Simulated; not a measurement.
# Ge(OEt)H3 (C₂H₈GeO): trial inputs and their diagnosis

Aim: try 2 inputs for Ge(OEt)H3 (C₂H₈GeO) as typed, read how each ends, and find what has to change.

The runs use an electronic-structure code, Gaussian basis; the settings change from run to run.

## (1) The relaxed structure

The geometry comes from an earlier relaxation with r2SCAN-D4/def2-SVP; it is a stationary point, not always the lowest conformer.

12 atoms, charge 0, spin multiplicity 1.

Atoms are counted from 1 here; the program's logs count them from 0.

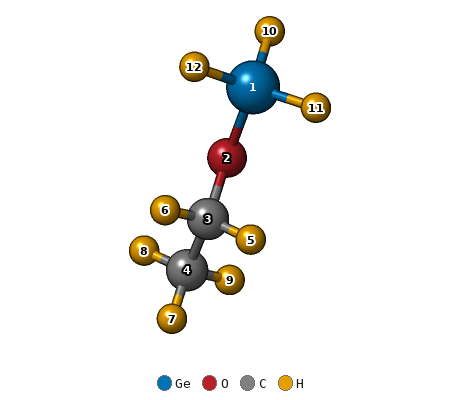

The structure; germanium blue, oxygen red, carbon grey, hydrogen amber; atoms are numbered from 1 in the order of the file.

## (2) Try 1

File in.yaml:

```yaml
crystal:
  periodic: [false, false, false]
  atoms:
    - {symbol: Ge, position_ang: [0.831346, -0.083497, -1.969104]}
    - {symbol: O, position_ang: [0.727776, -0.033484, -0.186991]}
    - {symbol: C, position_ang: [-0.549908, 0.044733, 0.418206]}
    - {symbol: C, position_ang: [-0.373600, 0.052973, 1.921622]}
    - {symbol: H, position_ang: [-1.085470, 0.963237, 0.094550]}
    - {symbol: H, position_ang: [-1.184933, -0.816049, 0.116398]}
    - {symbol: H, position_ang: [-1.347380, 0.114614, 2.431840]}
    - {symbol: H, position_ang: [0.138893, -0.864428, 2.249429]}
    - {symbol: H, position_ang: [0.240073, 0.914000, 2.227840]}
    - {symbol: H, position_ang: [2.329247, -0.162875, -2.265853]}
    - {symbol: H, position_ang: [0.197133, 1.194708, -2.551760]}
    - {symbol: H, position_ang: [0.076814, -1.323942, -2.486177]}
basis:
  gaussian: {orbitals: def2-mTZVP, final_grid: {core_spheres: 1, valence_spheres: 1, degree: 1}}
hamiltonian: {xc: {name: wB97M-V}}
scf: {omitted_lower_state_checks: [starts]}
output: {forces: true}
```

Launch:

```sh
$ dft run in.yaml --threads 4 --pin off --events-out ev --progress --plain --max-ram 3916MiB
```

The program printed:

```text
Functional definition: wB97M-V
  name "wB97M-V"
  cite "Mardirossian & Head-Gordon, J. Chem. Phys. 144, 214110 (2016) doi:10.1063/1.4952647"
  cite "Becke, J. Chem. Phys. 107, 8554 (1997) doi:10.1063/1.475007"
  cite "Vydrov & Van Voorhis, J. Chem. Phys. 133, 244103 (2010) doi:10.1063/1.3521275"
  # Of w^i u^j: cxij and so on, Table III.
  parameter omega = 0.3/bohr
  parameter cx = 0.15
  parameter cx01 = 1.007
  parameter cx10 = 0.259
  parameter css00 = 0.443
  parameter css04 = -1.437
  parameter css10 = -4.535
  parameter css20 = -3.390
  parameter css43 = 4.278
  parameter cos00 = 1.000
  parameter cos10 = 1.358
  parameter cos20 = 2.924
  parameter cos21 = -8.812
  parameter cos60 = -1.390
  parameter cos61 = 9.142
  parameter b = 6.0
  parameter c = 0.01
  gx(w, u) = 1 - cx + cx01*u + cx10*w
  gss(w, u) = css00 + css04*u^4 + css10*w + css20*w^2 + css43*w^4*u^3
  gos(w, u) = cos00 + cos10*w + (cos20 + cos21*u)*w^2 + (cos60 + cos61*u)*w^6
  exchange = spin_sum(e_x_unif_sr(omega)*gx(b97_w, b97_u_x)) + cx*exact_x_sr(omega) + exact_x_lr(omega)
  correlation = spin_sum(e_c_pw_mod_same_spin*gss(b97_w, b97_u_same))
      + integral(e_c_pw_mod_opposite_spin*gos(b97_w_opposite, b97_u_opposite)) + vv10(b, c)
these checks for a lower state are left out or cut short: starts
1194 factors; integrals over basis functions are off by at most 1.4e-3 eV
367 factors; integrals over basis functions are off by at most 7.9e-6 eV
mean field evaluation 1: about -60760.4591 eV, gradient 5.3e1 eV
mean field evaluation 2: about -60759.6061 eV, gradient 6.0e1 eV
mean field evaluation 4: about -60765.5782 eV, gradient 2.2e0 eV
mean field evaluation 8: about -60742.2553 eV, gradient 2.5e2 eV
mean field evaluation 16: about -60781.3377 eV, gradient 6.7e-2 eV
mean field -60781.33770477 eV, -2233.6729615801 hartree, gradient 6.8e-5 eV, S^2 0.000000; 0 other end points of the search recorded, 0 dependent functions left out
the calculation of the forces begins
reference -60781.33824406 eV, -2233.6729813986 hartree; 30, 30 occupied and 92, 92 virtual orbitals, 1194 factors
Total energy: -60781.33824406 eV, -2233.6729813986 hartree
Atom 0 at     0.831346    -0.083497    -1.969104 Å, force     3.936384    -0.166591     2.777409 eV/Å
Atom 1 at     0.727776    -0.033484    -0.186991 Å, force    -5.975193     0.236182    -1.099307 eV/Å
Atom 2 at    -0.549908     0.044733     0.418206 Å, force     0.279299    -0.018740     4.195663 eV/Å
Atom 3 at    -0.373600     0.052973     1.921622 Å, force    -0.192371     0.014009    -4.749494 eV/Å
Atom 4 at    -1.085470     0.963237     0.094550 Å, force     3.264912    -2.788030     2.253837 eV/Å
Atom 5 at    -1.184933    -0.816049     0.116398 Å, force     3.486526     2.459488     2.195060 eV/Å
Atom 6 at    -1.347380     0.114614     2.431840 Å, force     3.691703    -0.225742    -1.585505 eV/Å
Atom 7 at     0.138893    -0.864428     2.249429 Å, force    -2.815923     2.266991    -1.697258 eV/Å
Atom 8 at     0.240073     0.914000     2.227840 Å, force    -2.989477    -1.991989    -1.629352 eV/Å
Atom 9 at     2.329247    -0.162875    -2.265853 Å, force    -0.696204     0.033639    -0.428147 eV/Å
Atom 10 at     0.197133     1.194708    -2.551760 Å, force    -1.041312     0.329898    -0.160427 eV/Å
Atom 11 at     0.076814    -1.323942    -2.486177 Å, force    -0.948343    -0.149115    -0.072479 eV/Å
Dipole moment:    -0.212994     0.003259    -0.286911 e Å
Checks for a lower state left out: starts
```

It took 17 s on 4 threads of Intel Xeon at 2.50GHz, shared host.

**Diagnosis.** The run converged, but a converged run isn't a right one. The integration grid is far too coarse. Its energy carries the error of the grid. Cure: drop final_grid and take the default grid.

## (3) Try 2

File in.yaml:

```yaml
crystal:
  periodic: [false, false, false]
  atoms:
    - {symbol: Ge, position_ang: [0.831346, -0.083497, -1.969104]}
    - {symbol: O, position_ang: [0.727776, -0.033484, -0.186991]}
    - {symbol: C, position_ang: [-0.549908, 0.044733, 0.418206]}
    - {symbol: C, position_ang: [-0.373600, 0.052973, 1.921622]}
    - {symbol: H, position_ang: [-1.085470, 0.963237, 0.094550]}
    - {symbol: H, position_ang: [-1.184933, -0.816049, 0.116398]}
    - {symbol: H, position_ang: [-1.347380, 0.114614, 2.431840]}
    - {symbol: H, position_ang: [0.138893, -0.864428, 2.249429]}
    - {symbol: H, position_ang: [0.240073, 0.914000, 2.227840]}
    - {symbol: H, position_ang: [2.329247, -0.162875, -2.265853]}
    - {symbol: D, position_ang: [0.197133, 1.194708, -2.551760]}
    - {symbol: H, position_ang: [0.076814, -1.323942, -2.486177]}
basis:
  gaussian: {orbitals: def2-TZVP, fitting: {mean_field: def2-universal-jkfit}}
hamiltonian: {xc: {name: wB97X}}
scf: {omitted_lower_state_checks: [starts]}
```

Launched as before.

The program printed:

```text
Error: YAML parse error: error: line 14 column 16: `D` is not an element symbol (H … Og, case-exact)
  --> <input>:14:16
   |
12 |     - {symbol: H, position_ang: [0.240073, 0.914000, 2.227840]}
13 |     - {symbol: H, position_ang: [2.329247, -0.162875, -2.265853]}
14 |     - {symbol: D, position_ang: [0.197133, 1.194708, -2.551760]}
   |                ^ `D` is not an element symbol (H … Og, case-exact)
15 |     - {symbol: H, position_ang: [0.076814, -1.323942, -2.486177]}
16 | basis:
   |
```

Run time: 0.05 s. Hardware: 4 threads of Intel Xeon at 2.50GHz, shared host.

**Diagnosis.** The program refused the input. An element symbol is wrong. Fix: correct the symbol.

## (4) Summary

```csv
try,level,ended,cause,time
1,wB97M-V/def2-mTZVP,converged,the integration grid is far too coarse,17 s
2,wB97X/def2-TZVP,refused,an element symbol is wrong,0.05 s
```

**Reading.** 1 converged, 1 refused. A refusal costs next to no computing time. The dangerous case is the input that converges on a wrong geometry, charge, spin, basis or grid: often only a look at the input shows it.
